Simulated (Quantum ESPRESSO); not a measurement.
# Constrained canting in MnRh, part 2 of 2

Aim: the energy of MnRh as two sets of moments turn from parallel to opposed.

Quantum ESPRESSO 7.5; LDA; plane waves with GBRV 1.5 LDA potentials, no spin-orbit coupling.

So far, absolute magnetization (μB): step 2 (the collinear order that defines the sublattices) 6.12; step 3 (ferromagnetic, Kohn–Sham states 43, start moments [3.5, 3.5 …) 6.62.

### Step 4. Angle 0°, no penalty

The two sets tilt by half the angle to either side of z. A collinear state is stationary and needs no penalty.

pw.in

```
&CONTROL
  calculation = 'scf'
  prefix = 'pwscf'
  outdir = './tmp'
  pseudo_dir = './pseudo'
  disk_io = 'nowf'
/
&SYSTEM
  ibrav = 0
  celldm(1) = 8
  nat = 4
  ntyp = 2
  ecutwfc = 34
  ecutrho = 238
  nbnd = 78
  occupations = 'smearing'
  smearing = 'fd'
  degauss = 0.00734986
  noncolin = .true.
  starting_magnetization(1) = 0.1933
  angle1(1) = 0
  angle2(1) = 0
  starting_magnetization(2) = 0
/
&ELECTRONS
  conv_thr = 4d-08
  electron_maxstep = 150
  mixing_beta = 0.3
/
ATOMIC_SPECIES
Mn     54.9380 mn_lda_v1.5.uspp.F.UPF
Rh    102.9055 rh_lda_v1.4.uspp.F.UPF
CELL_PARAMETERS alat
   1.3128539895728    0.0000000000000    0.0000000000000
   0.6564269947864    0.6564269947864    0.0000000000000
   0.6564269947864    0.0000000000000    0.8409281254585
ATOMIC_POSITIONS crystal
Mn      0.0000000000    0.0000000000    0.0000000000
Mn      0.5000000000    0.0000000000    0.0000000000
Rh      0.7500000000    0.5000000000    0.5000000000
Rh      0.2500000000    0.5000000000    0.5000000000
K_POINTS automatic
3 6 6 0 0 0
```

Command:

```
> OMP_NUM_THREADS=1 mpirun -n 4 pw.x -nk 4 -in pw.in > pw.out
```

The program printed:

```text
[banner, memory and clock lines left out]
Program PWSCF v.7.5 starts

     Found identity + ( -0.5000  0.0000  0.0000) symmetry
     This is a supercell, fractional translations are disabled
     Message from routine setup:
     using ibrav=0 with symmetry is DISCOURAGED, use correct ibrav instead

     bravais-lattice index     =            0
     lattice parameter (alat)  =       8.0000  a.u.
     unit-cell volume          =     371.0494 (a.u.)^3
     number of atoms/cell      =            4
     number of atomic types    =            2
     number of electrons       =        60.00
     number of Kohn-Sham states=           78
     kinetic-energy cutoff     =      34.0000  Ry
     charge density cutoff     =     238.0000  Ry
     scf convergence threshold =      4.0E-08
     mixing beta               =       0.3000
     number of iterations used =            8  plain     mixing
     Exchange-correlation=  SLA  PZ   NOGX NOGC
                           (   1   1   0   0   0   0   0)
     Noncollinear calculation without spin-orbit

     [... lines left out ...]
     PseudoPot. # 1 for Mn read from file:
     mn_lda_v1.5.uspp.F.UPF
     Pseudo is Ultrasoft + core correction, Zval = 15.0

     PseudoPot. # 2 for Rh read from file:
     rh_lda_v1.4.uspp.F.UPF
     Pseudo is Ultrasoft + core correction, Zval = 15.0

     atomic species   valence    mass     pseudopotential
     Mn               15.00    54.93800     Mn( 1.00)
     Rh               15.00   102.90550     Rh( 1.00)

     16 Sym. Ops., with inversion, found

   Cartesian axes

     site n.     atom                  positions (alat units)
         1        Mn     tau(   1) = (   0.0000000   0.0000000   0.0000000  )
         2        Mn     tau(   2) = (   0.6564270   0.0000000   0.0000000  )
         3        Rh     tau(   3) = (   1.6410675   0.3282135   0.4204641  )
         4        Rh     tau(   4) = (   0.9846405   0.3282135   0.4204641  )

     number of k points=    20  Fermi-Dirac smearing, width (Ry)=  0.0073

     Dense  grid:    22949 G-vectors     FFT dimensions: (  54,  40,  45)

     Smooth grid:     9981 G-vectors     FFT dimensions: (  40,  27,  32)

     Check: negative core charge=   -0.000022
     Generating pointlists ...
     new r_m :   0.2583 (alat units)  2.0668 (a.u.) for type    1
     new r_m :   0.2583 (alat units)  2.0668 (a.u.) for type    2

     Initial potential from superposition of free atoms

     starting charge      57.9997, renormalised to      60.0000

     negative rho (up, down):  1.067E-01 0.000E+00

     atom number    1 relative position :    0.0000   0.0000   0.0000
     charge :    13.858952  (integrated on a sphere of radius 0.258)
     magnetization :          0.000000    0.000000    2.623074
     magnetization/charge:    0.000000    0.000000    0.189269
     polar coord.: r, theta, phi [deg] :     2.623074    0.000000  360.000000

     atom number    2 relative position :    0.6564   0.0000   0.0000
     charge :    13.858952  (integrated on a sphere of radius 0.258)
     magnetization :          0.000000    0.000000    2.623074
     magnetization/charge:    0.000000    0.000000    0.189269
     polar coord.: r, theta, phi [deg] :     2.623074    0.000000  360.000000

     atom number    3 relative position :    1.6411   0.3282   0.4205
     charge :    13.456892  (integrated on a sphere of radius 0.258)
     magnetization :          0.000000    0.000000    0.053542
     magnetization/charge:    0.000000    0.000000    0.003979
     polar coord.: r, theta, phi [deg] :     0.053542    0.000000  360.000000

     atom number    4 relative position :    0.9846   0.3282   0.4205
     charge :    13.456892  (integrated on a sphere of radius 0.258)
     magnetization :          0.000000    0.000000    0.053542
     magnetization/charge:    0.000000    0.000000    0.003979
     polar coord.: r, theta, phi [deg] :     0.053542    0.000000  360.000000

     Starting wfcs are  100 randomized atomic wfcs

     Self-consistent Calculation

     iteration #  1     ecut=    34.00 Ry     beta= 0.30
     Davidson diagonalization with overlap
     ethr =  1.00E-02,  avg # of iterations =  2.0

     negative rho (up, down):  1.090E-01 0.000E+00

     total energy              =    -764.21709147 Ry
     estimated scf accuracy    <       4.33417823 Ry

     total magnetization       =    -0.00    -0.00     3.73 Bohr mag/cell
     absolute magnetization    =     3.93 Bohr mag/cell

     [... further iterations left out ...]

     iteration # 17     ecut=    34.00 Ry     beta= 0.30
     Davidson diagonalization with overlap
     ethr =  3.31E-10,  avg # of iterations =  3.2

     negative rho (up, down):  1.105E-01 0.000E+00

     atom number    1 relative position :    0.0000   0.0000   0.0000
     charge :    13.563956  (integrated on a sphere of radius 0.258)
     magnetization :         -0.000000   -0.000000    3.013232
     magnetization/charge:   -0.000000   -0.000000    0.222150
     polar coord.: r, theta, phi [deg] :     3.013232    0.000000  360.000000

     atom number    2 relative position :    0.6564   0.0000   0.0000
     charge :    13.563974  (integrated on a sphere of radius 0.258)
     magnetization :         -0.000000   -0.000000    3.013227
     magnetization/charge:   -0.000000   -0.000000    0.222149
     polar coord.: r, theta, phi [deg] :     3.013227    0.000000  360.000000

     atom number    3 relative position :    1.6411   0.3282   0.4205
     charge :    13.093773  (integrated on a sphere of radius 0.258)
     magnetization :         -0.000000    0.000000    0.126462
     magnetization/charge:   -0.000000    0.000000    0.009658
     polar coord.: r, theta, phi [deg] :     0.126462    0.000000  360.000000

     atom number    4 relative position :    0.9846   0.3282   0.4205
     charge :    13.093773  (integrated on a sphere of radius 0.258)
     magnetization :         -0.000000    0.000000    0.126462
     magnetization/charge:   -0.000000    0.000000    0.009658
     polar coord.: r, theta, phi [deg] :     0.126462    0.000000  360.000000

     End of self-consistent calculation

     [... lines left out ...]
     the Fermi energy is    17.9942 ev

!    total energy              =    -765.00873891 Ry
     estimated scf accuracy    <       0.00000003 Ry
     smearing contrib. (-TS)   =      -0.01293257 Ry
     internal energy E=F+TS    =    -764.99580634 Ry

     The total energy is F=E-TS. E is the sum of the following terms:
     one-electron contribution =    -238.80514990 Ry
     hartree contribution      =     160.05209082 Ry
     xc contribution           =    -112.04698805 Ry
     ewald contribution        =    -574.19575922 Ry

     total magnetization       =    -0.00    -0.00     6.48 Bohr mag/cell
     absolute magnetization    =     6.62 Bohr mag/cell

     convergence has been achieved in  17 iterations
```

Wall time 43 s (4 MPI ranks of Arm Neoverse V1, shared host); peak memory 0.48 GiB.

Spin moment in the atom's sphere by atom:

| atom | x (μB) | y (μB) | z (μB) | size |
| --- | --- | --- | --- | --- |
| Mn1 | 0.00 | 0.00 | 3.01 | 3.01 |
| Mn2 | 0.00 | 0.00 | 3.01 | 3.01 |
| Rh3 | 0.00 | 0.00 | 0.13 | 0.13 |
| Rh4 | 0.00 | 0.00 | 0.13 | 0.13 |

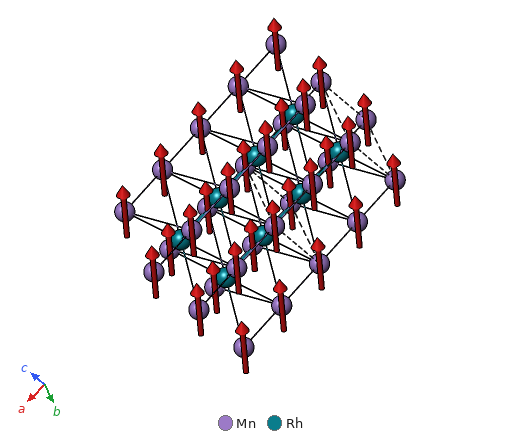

Spin moment in the atom's sphere as arrows, the longest 3.01 μB. 2×1×2 cells are drawn. Some periodic images of atoms are drawn too.

This step gave:

- smearing term TS: 0.1760 eV
- magnetization: 0, 0, 6.483 μB
- absolute magnetization: 6.622 μB
- final state: ferromagnetic

### Step 5. Angle 45°, lambda 0.5 Ry

A penalty pulls the polar angle of each moment to the typed one; its size and its azimuth are free.

Changes to pw.in since step 4:

```diff
@@ -11,3 +11,3 @@
   nat = 4
-  ntyp = 2
+  ntyp = 3
   ecutwfc = 34
@@ -20,5 +20,12 @@
   starting_magnetization(1) = 0.1933
-  angle1(1) = 0
+  angle1(1) = 22.5
   angle2(1) = 0
-  starting_magnetization(2) = 0
+  starting_magnetization(2) = 0.1933
+  angle1(2) = 22.5
+  angle2(2) = 180
+  starting_magnetization(3) = 0.008
+  angle1(3) = 0
+  angle2(3) = 0
+  constrained_magnetization = 'atomic direction'
+  lambda = 0.5
 /
@@ -30,3 +37,4 @@
 ATOMIC_SPECIES
-Mn     54.9380 mn_lda_v1.5.uspp.F.UPF
+Mn1    54.9380 mn_lda_v1.5.uspp.F.UPF
+Mn2    54.9380 mn_lda_v1.5.uspp.F.UPF
 Rh    102.9055 rh_lda_v1.4.uspp.F.UPF
@@ -37,4 +45,4 @@
 ATOMIC_POSITIONS crystal
-Mn      0.0000000000    0.0000000000    0.0000000000
-Mn      0.5000000000    0.0000000000    0.0000000000
+Mn1     0.0000000000    0.0000000000    0.0000000000
+Mn2     0.5000000000    0.0000000000    0.0000000000
 Rh      0.7500000000    0.5000000000    0.5000000000
```

The program printed:

```text
     [... lines left out ...]
Program PWSCF v.7.5 starts
     [... lines left out ...]
     number of atoms/cell      =            4
     [... lines left out ...]
     number of electrons       =        60.00
     number of Kohn-Sham states=           78
     kinetic-energy cutoff     =      34.0000  Ry
     charge density cutoff     =     238.0000  Ry
     scf convergence threshold =      4.0E-08
     [... lines left out ...]
     Noncollinear calculation without spin-orbit
     [... lines left out ...]
      4 Sym. Ops., with inversion, found
     [... lines left out ...]
     number of k points=    40  Fermi-Dirac smearing, width (Ry)=  0.0073
     [... lines left out ...]
     iteration # 16     ecut=    34.00 Ry     beta= 0.30
     [... lines left out ...]
     constraint energy (Ry) =      0.00103123
     atom number    1 relative position :    0.0000   0.0000   0.0000
     [... lines left out ...]
     magnetization :          1.338326   -0.000000    2.637534
     [... lines left out ...]
     atom number    2 relative position :    0.6564   0.0000   0.0000
     [... lines left out ...]
     magnetization :         -1.338285   -0.000000    2.637466
     [... lines left out ...]
     atom number    3 relative position :    1.6411   0.3282   0.4205
     [... lines left out ...]
     magnetization :          0.000001   -0.000000    0.101200
     [... lines left out ...]
     atom number    4 relative position :    0.9846   0.3282   0.4205
     [... lines left out ...]
     magnetization :          0.000001   -0.000000    0.101200
     [... lines left out ...]
     the Fermi energy is    17.9792 ev
!    total energy              =    -765.01732965 Ry
     estimated scf accuracy    <       0.00000001 Ry
     smearing contrib. (-TS)   =      -0.01128328 Ry
     [... lines left out ...]
     total magnetization       =     0.00     0.00     5.65 Bohr mag/cell
     absolute magnetization    =     6.48 Bohr mag/cell
     [... lines left out ...]
     convergence has been achieved in  16 iterations
```

It took 75 s on 4 MPI ranks; peak memory 0.6 GiB; 5 min of CPU time.

Spin moment in the atom's sphere by atom:

| atom | x (μB) | y (μB) | z (μB) | size |
| --- | --- | --- | --- | --- |
| Mn1 | 1.34 | 0.00 | 2.64 | 2.96 |
| Mn2 | -1.34 | 0.00 | 2.64 | 2.96 |
| Rh3 | 0.00 | 0.00 | 0.10 | 0.10 |
| Rh4 | 0.00 | 0.00 | 0.10 | 0.10 |

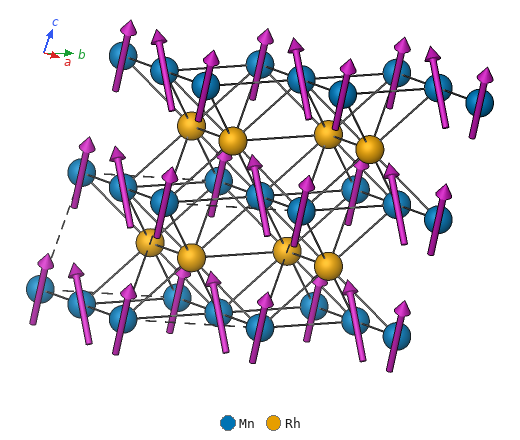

Spin moment in the atom's sphere as arrows, the longest 2.96 μB. 1×2×2 cells are drawn. Some periodic images of atoms are drawn too.

Numbers from this step:

```
smearing term TS       : 0.1535 eV
magnetization          : 0, 0, 5.65 μB
absolute magnetization : 6.481 μB
penalty energy         : 14.03 meV
final state            : non-collinear
```

### Step 6. Angle 90°, lambda 0.5 Ry

Changes to pw.in since step 5:

```diff
@@ -20,8 +20,8 @@
   starting_magnetization(1) = 0.1933
-  angle1(1) = 22.5
+  angle1(1) = 45
   angle2(1) = 0
   starting_magnetization(2) = 0.1933
-  angle1(2) = 22.5
+  angle1(2) = 45
   angle2(2) = 180
-  starting_magnetization(3) = 0.008
+  starting_magnetization(3) = 0.006
   angle1(3) = 0
```

The program printed:

```text
     [... lines left out ...]
Program PWSCF v.7.5 starts
     [... lines left out ...]
     number of atoms/cell      =            4
     [... lines left out ...]
     number of electrons       =        60.00
     number of Kohn-Sham states=           78
     kinetic-energy cutoff     =      34.0000  Ry
     charge density cutoff     =     238.0000  Ry
     scf convergence threshold =      4.0E-08
     [... lines left out ...]
     Noncollinear calculation without spin-orbit
     [... lines left out ...]
      4 Sym. Ops., with inversion, found
     [... lines left out ...]
     number of k points=    40  Fermi-Dirac smearing, width (Ry)=  0.0073
     [... lines left out ...]
     iteration # 16     ecut=    34.00 Ry     beta= 0.30
     [... lines left out ...]
     constraint energy (Ry) =      0.00021718
     atom number    1 relative position :    0.0000   0.0000   0.0000
     [... lines left out ...]
     magnetization :          2.105877    0.000000    2.020735
     [... lines left out ...]
     atom number    2 relative position :    0.6564   0.0000   0.0000
     [... lines left out ...]
     magnetization :         -2.105843   -0.000000    2.020700
     [... lines left out ...]
     atom number    3 relative position :    1.6411   0.3282   0.4205
     [... lines left out ...]
     magnetization :          0.000005   -0.000000    0.057466
     [... lines left out ...]
     atom number    4 relative position :    0.9846   0.3282   0.4205
     [... lines left out ...]
     magnetization :          0.000005   -0.000000    0.057466
     [... lines left out ...]
     the Fermi energy is    17.9494 ev
!    total energy              =    -765.02625144 Ry
     estimated scf accuracy    <          2.8E-09 Ry
     smearing contrib. (-TS)   =      -0.01152634 Ry
     [... lines left out ...]
     total magnetization       =     0.00     0.00     4.29 Bohr mag/cell
     absolute magnetization    =     6.33 Bohr mag/cell
     [... lines left out ...]
     convergence has been achieved in  16 iterations
```

Wall time 75 s (4 MPI ranks); peak memory 0.6 GiB; 5 min of CPU time.

Numbers from this step:

```
smearing term TS       : 0.1568 eV
magnetization          : 0, 0, 4.285 μB
absolute magnetization : 6.331 μB
penalty energy         : 2.955 meV
final state            : non-collinear
largest moment         : 2.919 μB
```

### Step 7. Angle 180°, no penalty

Changes to pw.in since step 6:

```diff
@@ -20,12 +20,8 @@
   starting_magnetization(1) = 0.1933
-  angle1(1) = 45
+  angle1(1) = 90
   angle2(1) = 0
   starting_magnetization(2) = 0.1933
-  angle1(2) = 45
+  angle1(2) = 90
   angle2(2) = 180
-  starting_magnetization(3) = 0.006
-  angle1(3) = 0
-  angle2(3) = 0
-  constrained_magnetization = 'atomic direction'
-  lambda = 0.5
+  starting_magnetization(3) = 0
 /
```

The program printed:

```text
     [... lines left out ...]
Program PWSCF v.7.5 starts
     [... lines left out ...]
     number of atoms/cell      =            4
     [... lines left out ...]
     number of electrons       =        60.00
     number of Kohn-Sham states=           78
     kinetic-energy cutoff     =      34.0000  Ry
     charge density cutoff     =     238.0000  Ry
     scf convergence threshold =      4.0E-08
     [... lines left out ...]
     Noncollinear calculation without spin-orbit
     [... lines left out ...]
      8 Sym. Ops., with inversion, found
     [... lines left out ...]
     number of k points=    32  Fermi-Dirac smearing, width (Ry)=  0.0073
     [... lines left out ...]
     iteration # 15     ecut=    34.00 Ry     beta= 0.30
     [... lines left out ...]
     atom number    1 relative position :    0.0000   0.0000   0.0000
     [... lines left out ...]
     magnetization :          2.895368    0.000000    0.000000
     [... lines left out ...]
     atom number    2 relative position :    0.6564   0.0000   0.0000
     [... lines left out ...]
     magnetization :         -2.895527   -0.000000    0.000000
     [... lines left out ...]
     atom number    3 relative position :    1.6411   0.3282   0.4205
     [... lines left out ...]
     magnetization :         -0.000009   -0.000000   -0.000000
     [... lines left out ...]
     atom number    4 relative position :    0.9846   0.3282   0.4205
     [... lines left out ...]
     magnetization :         -0.000009   -0.000000   -0.000000
     [... lines left out ...]
     the Fermi energy is    17.9367 ev
!    total energy              =    -765.03388515 Ry
     estimated scf accuracy    <       0.00000001 Ry
     smearing contrib. (-TS)   =      -0.01337928 Ry
     [... lines left out ...]
     total magnetization       =    -0.00     0.00     0.00 Bohr mag/cell
     absolute magnetization    =     6.12 Bohr mag/cell
     convergence has been achieved in  15 iterations
```

Elapsed: 59 s, on 4 MPI ranks; peak memory 0.58 GiB.

This step gave:

```yaml
smearing_term_ts: 0.1820 eV
magnetization: 0, 0, 0 μB
absolute_magnetization: 6.121 μB
final_state: antiferromagnetic
largest_moment: 2.896 μB
```

### Step 8. E(θ)

Not every run of the table is shown above.

Canting:

| lambda (Ry) | typed angle (degrees) | final angle (degrees) | energy less that at the first angle (meV a seeded atom) | penalty energy, not in the total (meV a cell) | largest site moment (μB) | CPU time (s) |
| --- | --- | --- | --- | --- | --- | --- |
| - | 0 | 0 | 0 | 0 | 3.013 | 170.8 |
| 0.5 | 45 | 53.81 | -58.44 | 14.03 | 2.958 | 299.2 |
| 0.5 | 90 | 92.36 | -119.1 | 2.955 | 2.919 | 299.6 |
| 0.5 | 135 | 135.6 | -157 | 0.3629 | 2.906 | 427.4 |
| - | 180 | 180 | -171.1 | 0 | 2.896 | 236.5 |

Energy less that at the first angle against final angle between the sublattices:

| final angle between the sublattices (degrees) | energy less that at the first angle (meV a seeded atom) |
| --- | --- |
| 0.0 | 0 |
| 53.8 | -58.4 |
| 92.4 | -119 |
| 135.6 | -157 |
| 180.0 | -171 |

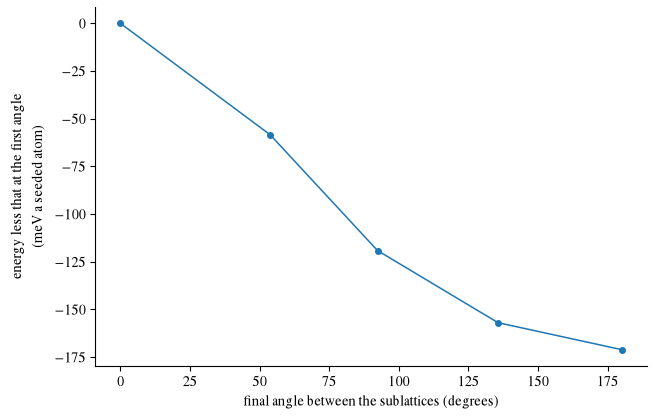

Energy less that at the first angle against final angle between the sublattices.

A fit to E = E0 − A cos θ − B cos² θ gives A = -83.7 meV and B = -30.7 meV a seeded atom.

### Step 9. What came out

| Quantity | Value |
| --- | --- |
| angle of lowest energy | 180° |
| range of the energy | 171 meV a seeded atom |
| range of the largest moment | 2.90 to 3.01 μB |
| bilinear coefficient A | -83.7 meV |
| biquadratic coefficient B | -30.7 meV |

One run ends 8.8° off its typed angle, so energies belong to the final angles. A is negative, so opposed sublattices are favoured; B is 0.37 of it in size and favours perpendicular moments, a term beyond the Heisenberg model. The largest moment changes by 3.9 % over the angles. This holds for the two sublattices of this cell; other orders were not tried. Without spin–orbit coupling only the angle between the moments matters. The mesh is coarse, so differences of some ten meV can be noise where moments are itinerant. Energies are free energies at an electronic temperature of 1160 K, which lowers moments and differences where the moments are itinerant. The cutoff lies under the 40 Ry that these files are usually run at.

[Logs and program files are shortened in this print: banners, set-up blocks, solver, clock and traceback lines can be left out without a mark of their own.]

[Logs are printed without paths, hosts, clocks, repeated set-up lines and the standing remarks that a program may print on its own settings, such as how far it seeks lower states.]

[Hosts, paths, dates, database ids (printed as entryN), source tags and the programs' standing remarks are cut or masked in the printed files.]

[Where a cell is said to come from a database of computed structures, the database is the Materials Project.]
